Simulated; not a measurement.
# CH on MoS2 (001)

The task, for MoS2: prepare the clean (001) slab, then find where and how strongly CH adsorbs.

Method: DFT PBE+D3(BJ), scalar-relativistic, plane waves, PAW.

3 further runs of the same task are left out: 1 that didn't finish, 2 set aside as unsound or not needed.

## (1) The starting structure

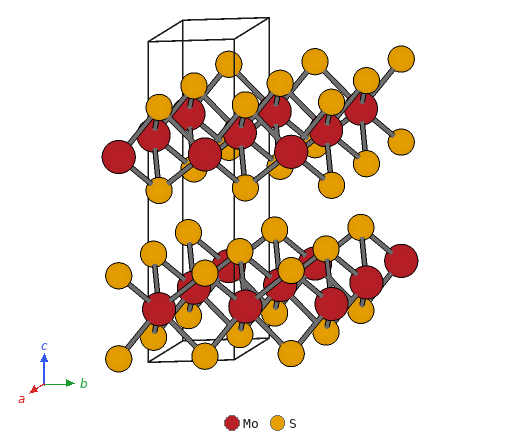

Start, viewed slightly off an axis; molybdenum red, sulfur amber. 3×3×1 cells are drawn.

Coordinates:

```xyz
6
Lattice="3.1494 0.0000 0.0000 -1.5747 2.7274 0.0000 0.0000 0.0000 12.0908" Properties=species:S:1:pos:R:3 pbc="T T T"
Mo    0.0000    1.8183    3.0227
Mo    1.5747    0.9091    9.0681
S     0.0000    1.8183    7.5022
S     1.5747    0.9091    1.4568
S     0.0000    1.8183   10.6339
S     1.5747    0.9091    4.5886
```

This cell was relaxed beforehand with the same method: volume 17.31 Å³/atom, gap on the mesh 0.78 eV.

## (2) The slab

Miller indices refer to the conventional cell of the relaxed bulk, P6_3/mmc (No. 194): a = 3.149 Å, b = 3.149 Å, c = 12.091 Å, α = 90.00°, β = 90.00°, γ = 120.00°.

A (001) slab, 15.2 Å thick as cut, with 17 Å of vacuum; its outer planes are S (top) and S (bottom).

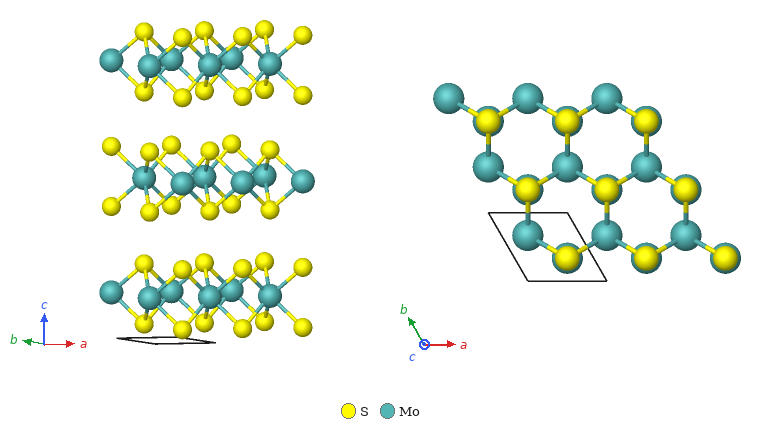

The slab as cut, seen from the side (left, normal up) and from above (right); sulfur yellow, molybdenum teal. 3×3 surface cells are drawn (two deep in side views), with atoms on the cell's edges repeated; the outline under the slab is one cell, and the vacuum is left out.

## (3) The clean surface, relaxed

Input file input.yaml:

```yaml
crystal:
  lattice:
    - [3.1493511224, 0.0, 0.0]
    - [-1.5746755612, 2.7274180774, 0.0]
    - [0.0, 0.0, 32.2224872127]
  atoms:
    - { symbol: S, position: [0.6666666667, 0.3333333333, 0.2637909341] }
    - { symbol: Mo, position: [0.3333333333, 0.6666666667, 0.3123863963] }
    - { symbol: S, position: [0.6666666667, 0.3333333333, 0.3609818586] }
    - { symbol: S, position: [0.3333333333, 0.6666666667, 0.4514045378] }
    - { symbol: Mo, position: [0.6666666667, 0.3333333333, 0.5] }
    - { symbol: S, position: [0.3333333333, 0.6666666667, 0.5485954622] }
    - { symbol: S, position: [0.6666666667, 0.3333333333, 0.6390181414] }
    - { symbol: Mo, position: [0.3333333333, 0.6666666667, 0.6876136037] }
    - { symbol: S, position: [0.6666666667, 0.3333333333, 0.7362090659] }
basis:
  ecutwfc: 420
kpoints:
  mp_grid: { grid: [9, 9, 1] }
hamiltonian:
  xc: pbe
  dispersion: d3bj
scf:
  occupations: { method: gaussian, width: 0.05 }
output:
  forces: true
  eigenvalues: true
  write_density: true
  write_potential: true
  elf: true
  volumetric_format: npy
relax:
  adjacent_minimum: "off"
  f_tol: 0.03
  max_steps: 70
  constraints: [{ sites: [0, 1, 2, 3] }]
efield:
  axis: 3
  dipole_correction: true
  ramp_width: 0.04
```

Started as:

```console
> dft run input.yaml --threads 2 --pin off --max-ram 5120MiB --backend cpu --events-out ev --progress --plain --runs-dir out
```

The program printed:

```text
Warning: RAYON_NUM_THREADS=2 ignored (pool sized by the plan → 2); use --threads N
Engine: dft, x86_64-unknown-linux-gnu
Pseudopotentials: kind: paw
Pseudopotential: S, paw, valence charge 6, recommended cutoff 420 eV (normal), S.paw
Pseudopotential: Mo, paw, valence charge 14, recommended cutoff 420 eV (normal), Mo.paw
Functional definition: PBE
  parameter kappa = 0.804
  parameter beta = 0.06672455060314922
  exchange = pbe_x(kappa = kappa, mu = beta*pi^2/3)
  correlation = pbe_c(beta = beta)
Crystal: 9 atoms, lattice volume = 276.778 Å³
Basis set: ecut = 420 eV, 5315 PW (Γ), exchange–correlation on 48×48×432 points (8 copies of the dense FFT grid, shifted against one another)
Bands: 48, of which v1, the nominal top of the filled ones, is band 39 counted from 1 (38 counted from 0)
Symmetry: 6 space group operations
k-points: 12 of 81 (time reversal used)
Non-local potential: S, projectors of the file, l = 0: 2, l = 1: 2, l = 2: 2
Non-local potential: Mo, projectors of the file, l = 0: 3, l = 1: 2, l = 2: 2, l = 3: 1
PAW form: soft (Blöchl's): semilocal exchange-correlation on the pseudo side does not see the compensation charge
PAW one-centre angular grid: S, 110 points (default); XC on 64 Gauss nodes
PAW one-centre angular grid: Mo, 590 points (default); XC on 64 Gauss nodes
Initial density: superposition of atomic densities (neutral atoms: chi_scale 0, normalization atom), corrected by the library's trained network
Initial wavefunctions: pseudopotential atomic-orbital guess
Functional: x = pbe(κ = 0.804, μ = 0.2195149727645171), c = pbe(β = 0.06672455060314922)
SCF iter   1: F=—  HF=-20291.835776 eV  |F-HF|=—  |Δ(HF+E_count)|=         —  Δρ=4.48e-3  dr2=1.15e-1  ethr=1.77e-3  p=0.000 e·Å  D=1.41e-13 V/Å  ΔV_dip=-0.00 eV  dr2_dipole=1.04e-7  V_vac-E_F(+/−)=4.66/4.66 eV  ⟨swp⟩=9.7  Hψ=2826  notcnv=0
efield: sawtooth ramp at fractional position 0.9800 (placed from the atoms, in the widest stretch of the axis that holds none; the zero of the levels goes with the place), width 0.0400; the density the first Hamiltonian is built on has a dipole p = 0.000 e·Å; the dipole correction subtracts the counter field D = 1.41e-13 V/Å, which shifts the + side's vacuum level by -0.00 eV against the − side's; the planar-averaged density in the ramp window peaks in size at 3.7e-5 e/Å³
preconditioner: auto → Resta (q_TF=auto, 2.209 Å⁻¹)  ε∞=5.4  [insulator: Δε(μ)=1.028 eV  Ē_g=7.811 eV  σ=0.050 eV  W_gap=1.00  n_scr=22 (ndim 8)  ℏωp=16.4 eV  f_vac=0.429  D(μ)=0.00/eV (n_scr^D=0)  ε∞_Penn≈5.4  vacuum switching on, ρ_ref=4.4e-3 e/Å³]
SCF iter   2: F=—  HF=-20291.842149 eV  |F-HF|=—  |Δ(HF+E_count)|=   6.37e-3  Δρ=2.61e-3  dr2=1.88e-2  ethr=1.48e-4  p=-0.000 e·Å  D=-3.53e-5 V/Å  ΔV_dip=0.00 eV  dr2_dipole=1.00e-7  V_vac-E_F(+/−)=4.86/4.86 eV  ⟨swp⟩=2.4  Hψ=946  notcnv=0  defer=29
SCF iter   3: F=—  HF=-20291.844818 eV  |F-HF|=—  |Δ(HF+E_count)|=   2.67e-3  Δρ=1.56e-3  dr2=2.53e-3  ethr=2.42e-5  p=-0.000 e·Å  D=-8.79e-6 V/Å  ΔV_dip=0.00 eV  dr2_dipole=4.87e-12  V_vac-E_F(+/−)=4.78/4.78 eV  ⟨swp⟩=2.1  Hψ=783  notcnv=0  defer=29
SCF iter   4: F=—  HF=-20291.847982 eV  |F-HF|=—  |Δ(HF+E_count)|=   3.16e-3  Δρ=3.79e-4  dr2=3.82e-4  ethr=3.25e-6  p=-0.000 e·Å  D=-5.89e-6 V/Å  ΔV_dip=0.00 eV  dr2_dipole=1.27e-8  V_vac-E_F(+/−)=4.77/4.77 eV  ⟨swp⟩=2.0  Hψ=824  notcnv=0  defer=29
SCF iter   5: F=—  HF=-20291.848083 eV  |F-HF|=—  |Δ(HF+E_count)|=   1.01e-4  Δρ=7.96e-5  dr2=2.30e-5  ethr=4.90e-7  p=0.000 e·Å  D=3.79e-6 V/Å  ΔV_dip=-0.00 eV  dr2_dipole=9.64e-10  V_vac-E_F(+/−)=4.77/4.77 eV  ⟨swp⟩=2.5  Hψ=975  notcnv=0  defer=30
SCF iter   6: F=-20291.848089 eV  HF=-20291.848089 eV  |F-HF|=2.46e-7  |Δ(HF+E_count)|=   6.23e-6  Δρ=2.60e-5  dr2=3.64e-6  ethr=2.88e-8  p=0.000 e·Å  D=1.60e-7 V/Å  ΔV_dip=-0.00 eV  dr2_dipole=1.33e-11  V_vac-E_F(+/−)=4.77/4.77 eV  ⟨swp⟩=18.4  Hψ=5914  notcnv=0
SCF 1 converged in 6 iterations: F = -20291.848089 eV  dr2 = 3.64e-6
relax step   1: F+E_penalty+E_count = -20291.84808891 eV  Δ(F+E_penalty+E_count) = +0.000e0 eV  max|allowed force component| = 4.530e-2 eV/Å  Δτ_max = 0.0000 Å  (6 SCF iters, dr2 threshold 2.25e-5 eV, accepted)
Initial density: handed on by an earlier stage of this run
Initial wavefunctions: those handed on with the density
iter 1 solved again at ethr=2.32e-6 eV; its pass at ethr=3.10e-3 eV (dr2=1.81e-3 eV) is discarded
SCF iter   1: F=—  HF=-20291.848483 eV  |F-HF|=—  |Δ(HF+E_count)|=         —  Δρ=9.74e-4  dr2=1.84e-3  ethr=2.32e-6  p=0.000 e·Å  D=1.61e-7 V/Å  ΔV_dip=-0.00 eV  dr2_dipole=3.10e-5  V_vac-E_F(+/−)=4.77/4.77 eV  ⟨swp⟩=3.1  Hψ=1857  notcnv=0  defer=29
efield: sawtooth ramp at fractional position 0.9800 (handed on by an earlier solve), width 0.0400; the density the first Hamiltonian is built on has a dipole p = 0.000 e·Å; the dipole correction subtracts the counter field D = 1.61e-7 V/Å, which shifts the + side's vacuum level by -0.00 eV against the − side's; the planar-averaged density in the ramp window peaks in size at 2.9e-6 e/Å³
preconditioner: auto → Resta (q_TF=auto, 2.209 Å⁻¹)  ε∞=5.4  [insulator: Δε(μ)=1.083 eV  Ē_g=7.811 eV  σ=0.050 eV  W_gap=1.00  n_scr=22 (ndim 8)  ℏωp=16.4 eV  f_vac=0.428  D(μ)=0.00/eV (n_scr^D=0)  ε∞_Penn≈5.4  vacuum switching on, ρ_ref=4.4e-3 e/Å³]
SCF iter   2: F=—  HF=-20291.848192 eV  |F-HF|=—  |Δ(HF+E_count)|=   2.91e-4  Δρ=5.03e-4  dr2=4.69e-4  ethr=2.32e-6  p=-0.001 e·Å  D=-5.60e-4 V/Å  ΔV_dip=0.02 eV  dr2_dipole=9.81e-6  V_vac-E_F(+/−)=4.78/4.77 eV  ⟨swp⟩=2.0  Hψ=610  notcnv=0  defer=29
SCF iter   3: F=—  HF=-20291.848153 eV  |F-HF|=—  |Δ(HF+E_count)|=   3.89e-5  Δρ=2.10e-4  dr2=2.11e-4  ethr=6.01e-7  p=0.000 e·Å  D=1.37e-4 V/Å  ΔV_dip=-0.00 eV  dr2_dipole=1.85e-5  V_vac-E_F(+/−)=4.76/4.77 eV  ⟨swp⟩=2.0  Hψ=954  notcnv=0  defer=29
SCF iter   4: F=—  HF=-20291.848129 eV  |F-HF|=—  |Δ(HF+E_count)|=   2.40e-5  Δρ=3.56e-5  dr2=4.13e-6  ethr=2.70e-7  p=-0.000 e·Å  D=-1.36e-4 V/Å  ΔV_dip=0.00 eV  dr2_dipole=2.71e-7  V_vac-E_F(+/−)=4.77/4.77 eV  ⟨swp⟩=2.0  Hψ=684  notcnv=0  defer=29
SCF iter   5: F=—  HF=-20291.848156 eV  |F-HF|=—  |Δ(HF+E_count)|=   2.68e-5  Δρ=2.42e-5  dr2=4.10e-6  ethr=5.29e-9  p=-0.000 e·Å  D=-3.15e-5 V/Å  ΔV_dip=0.00 eV  dr2_dipole=5.53e-9  V_vac-E_F(+/−)=4.77/4.77 eV  ⟨swp⟩=3.0  Hψ=1097  notcnv=0  defer=29
SCF iter   6: F=—  HF=-20291.848155 eV  |F-HF|=—  |Δ(HF+E_count)|=   5.32e-7  Δρ=6.32e-6  dr2=2.79e-7  ethr=5.25e-9  p=-0.000 e·Å  D=-1.69e-5 V/Å  ΔV_dip=0.00 eV  dr2_dipole=7.84e-11  V_vac-E_F(+/−)=4.77/4.77 eV  ⟨swp⟩=2.0  Hψ=744  notcnv=0  defer=29
SCF iter   7: F=—  HF=-20291.848155 eV  |F-HF|=—  |Δ(HF+E_count)|=   1.53e-8  Δρ=4.30e-6  dr2=1.30e-7  ethr=1.28e-10  p=0.000 e·Å  D=6.69e-6 V/Å  ΔV_dip=-0.00 eV  dr2_dipole=2.14e-8  V_vac-E_F(+/−)=4.76/4.76 eV  ⟨swp⟩=16.8  Hψ=5078  notcnv=0
SCF iter   8: F=-20291.848155 eV  HF=-20291.848155 eV  |F-HF|=2.44e-8  |Δ(HF+E_count)|=   2.12e-8  Δρ=1.31e-6  dr2=2.59e-8  ethr=1.28e-10  p=0.000 e·Å  D=3.08e-5 V/Å  ΔV_dip=-0.00 eV  dr2_dipole=1.00e-9  V_vac-E_F(+/−)=4.76/4.76 eV  ⟨swp⟩=10.2  Hψ=4070  notcnv=0
SCF 2 converged in 8 iterations: F = -20291.848155 eV  dr2 = 2.59e-8
relax step   2: F+E_penalty+E_count = -20291.84815517 eV  Δ(F+E_penalty+E_count) = -6.626e-5 eV  max|allowed force component| = 1.314e-2 eV/Å  Δτ_max = 0.0193 Å  (8 SCF iters, accepted)
SCF converged after 8 iterations
Free energy (F): -20291.848155 eV
Harris-Foulkes:  -20291.848155 eV  (|F-HF|=2.44e-8)
Internal energy: -20291.848155 eV  (E = F + TS)
E sigma→0 (E₀):  -20291.848155 eV
Fermi energy:    4.611969 eV
Dipole field:    D = -0.000005 V/Å  (p = -0.000008 e·Å, saw-weighted, corrected)
Work function:   Φ+ = 4.7642 eV   Φ− = 4.7640 eV
Levels:          The Fermi level and band energies are counted from a zero that moves with the ramp; work functions are not
--- Per-component energies (eV) ---
  E_band       = -997.815061
  E_kinetic    = 1970.889281
  E_local      = -76547.605979  (includes V_loc(G=0)·N_el)
  E_nonlocal   = 597.700019
  E_hartree    = 37329.011748
  E_xc         = -1136.663797
  E_vxc        = -1216.577820  (∫ρ·V_xc dr)
  E_paw        = -13204.752662  (= ΣΔE_a)
  E_vpaw       = -460.226508  (= ΣTr[D̂ρ^β])
  E_aug_tail   = 0.000123  (compensation charges beyond the density's cutoff)
  E_efield     = 0.000000  (sawtooth field / dipole correction)
  E_vefield    = 0.000002  (∫n·V_field dr)
  E_ewald      = 30703.141000
  E_disp       = -3.567889  (pairwise vdW)
  E_smearing   = -0.000000  (= −TS)
  E_closure    = 0.000000  (closes the sum)
  Σ components = -20291.848155   (vs F -20291.848155, Δ=0.00e0)
--- Forces (eV/Å), atoms counted from 1 ---
  atom   1  S      0.00000000    -0.00000000    -0.04509924
  atom   2  Mo     0.00000000    -0.00000000     0.02390909
  atom   3  S      0.00000000    -0.00000000     0.01648355
  atom   4  S      0.00000000     0.00000000    -0.00125231
  atom   5  Mo    -0.00000000     0.00000000     0.00169963
  atom   6  S      0.00000000     0.00000000     0.00803974
  atom   7  S      0.00000000    -0.00000000     0.00515296
  atom   8  Mo     0.00000000    -0.00000000     0.00421037
  atom   9  S      0.00000000    -0.00000000    -0.01313640
  max |Σ_I F_I| component: 7.38e-6 eV/Å
--- Band table (eV; the first three rows and the last of 12) ---
  k-point 0: bands = ["-57.3735", "-57.3708", "-57.3706", "-31.5346", "-31.5321", "-31.5311", "-31.2903", "-31.2903", "-31.2867", "-31.2867", "-31.2853", "-31.2853", "-10.8988", "-10.7700", "-10.6512", "-9.6421", "-9.4302", "-9.2602", "-2.7306", "-2.3195", "-1.8821", "0.7977", "0.8551", "0.8551", "0.8691", "0.8691", "0.8833", "0.8833", "1.5436", "1.9718", "1.9718", "2.0030", "2.0030", "2.0195", "2.0195", "2.4183", "3.1045", "3.7418", "4.0730", "6.2652", "6.2652", "6.2856", "6.2856", "6.3021", "6.3021", "6.4528", "6.4528", "6.5369"]
  k-point 1: bands = ["-57.3684", "-57.3658", "-57.3656", "-31.5248", "-31.5223", "-31.5213", "-31.3401", "-31.3365", "-31.3349", "-31.3016", "-31.2980", "-31.2965", "-10.7094", "-10.5823", "-10.4642", "-9.5522", "-9.3502", "-9.1908", "-2.5214", "-2.1181", "-1.6792", "0.4102", "0.4471", "0.4780", "0.4893", "0.9449", "1.0469", "1.0662", "1.0800", "1.2713", "1.6812", "1.7161", "1.7350", "2.1389", "2.3025", "2.7241", "3.0879", "3.5540", "3.7331", "6.0598", "6.0832", "6.0979", "6.1037", "6.2160", "6.2194", "6.2660", "6.3117", "6.4054"]
  k-point 2: bands = ["-57.3557", "-57.3530", "-57.3529", "-31.4998", "-31.4973", "-31.4965", "-31.4644", "-31.4607", "-31.4589", "-31.3301", "-31.3264", "-31.3249", "-10.1906", "-10.0714", "-9.9576", "-9.3059", "-9.1338", "-9.0048", "-2.0773", "-1.7317", "-1.3488", "-0.3762", "-0.3613", "-0.2055", "-0.1689", "0.1386", "0.2926", "1.0906", "1.1310", "1.1564", "1.5447", "1.5797", "1.5973", "1.9590", "2.1741", "2.4992", "2.7895", "2.8849", "2.8900", "5.4488", "5.6745", "5.8368", "5.9389", "5.9694", "6.0327", "6.1927", "6.4623", "6.6350"]
  k-point 11: bands = ["-57.3249", "-57.3223", "-57.3222", "-31.6017", "-31.5979", "-31.5958", "-31.5548", "-31.5510", "-31.5493", "-31.4394", "-31.4370", "-31.4363", "-8.5202", "-8.5077", "-8.4999", "-8.4952", "-8.4630", "-8.4545", "-2.1499", "-2.0669", "-2.0011", "-1.3264", "-1.2826", "-1.2539", "-0.8173", "-0.6871", "-0.5885", "-0.2851", "-0.2442", "-0.0856", "0.3601", "0.4832", "0.6329", "1.2310", "1.3438", "1.3660", "3.3673", "3.4425", "3.5106", "5.2369", "5.2430", "5.2506", "6.0326", "6.4425", "6.8708", "7.0216", "7.0409", "7.0693"]
--- Relaxed structure (2 steps of the walk, 2 accepted, 0 SCFs on fresh bases) ---
  F+E_penalty+E_count = -20291.84815517 eV   max|allowed force component| = 1.314e-2 eV/Å
  atoms:
    - { symbol: S, position: [0.6666666666666667, 0.33333333333333337, 0.26379093410000004] }
    - { symbol: Mo, position: [0.33333333333333337, 0.6666666666666667, 0.31238639630000004] }
    - { symbol: S, position: [0.6666666666666667, 0.33333333333333337, 0.36098185860000004] }
    - { symbol: S, position: [0.33333333333333337, 0.6666666666666667, 0.4514045378000001] }
    - { symbol: Mo, position: [0.6666666666666667, 0.33333333333333337, 0.4999964500213897] }
    - { symbol: S, position: [0.33333333333333337, 0.6666666666666667, 0.5485883507431769] }
    - { symbol: S, position: [0.6666666666666667, 0.33333333333333337, 0.63947414971466] }
    - { symbol: Mo, position: [0.33333333333333337, 0.6666666666666667, 0.6881106921031144] }
    - { symbol: S, position: [0.6666666666666667, 0.33333333333333337, 0.7368069379489611] }
```

Run time: 11 s. Hardware: 2 threads of Intel Xeon 6975P-C (Granite Rapids), shared host; peak memory 0.61 GiB.

Step by step:

| step | energy from step 1 (eV/cell) | largest force component (eV/Å) |
| --- | --- | --- |
| 1 | 0.0000 | 0.0453 |
| 2 | -0.0001 | 0.0131 |

Step 1 is the start.

The cell repeats along c, and a dipole correction in the vacuum removes the field between the copies.

Atoms 1, 2, 3, 4 (counted from 1; the input counts from 0) are held at their places.

Read from this run: gap on the mesh 1.08 eV; ionisation potential 5.30 eV; electron affinity 4.22 eV.

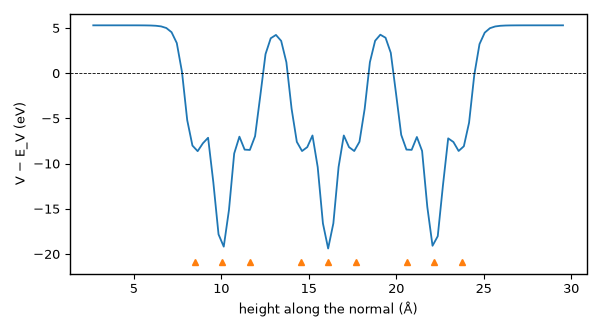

Plane-averaged electrostatic potential energy of an electron across the slab, counted from the valence-band top; triangles mark the atomic planes. The flat parts are the vacuum levels.

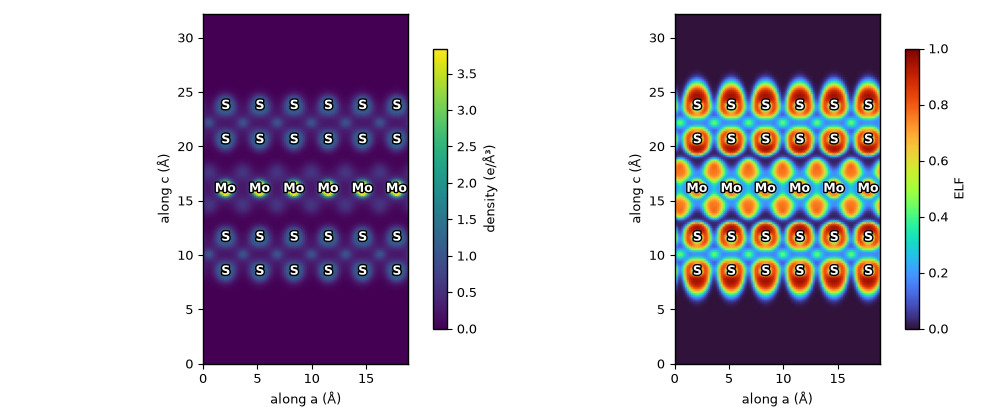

Density (left) and ELF (right) in a lattice plane of the grid's cell (edges 3.15 and 32.22 Å, at 0.333 of the third edge), which holds S and Mo. Only atoms in the plane are labelled; the density scale stops at 3.84 e/Å³. Both are smooth fields of the valence electrons: close to the nuclei they are not physical.

The highest ELF values outside the cores: 0.96 beside S, off the lines to its neighbours, 0.9 Å from S; 0.86 on the S–Mo line, 0.8 Å from S; 0.86 in the shell around S, 0.8 Å from S.

(Part 1 of 4 ends here.)
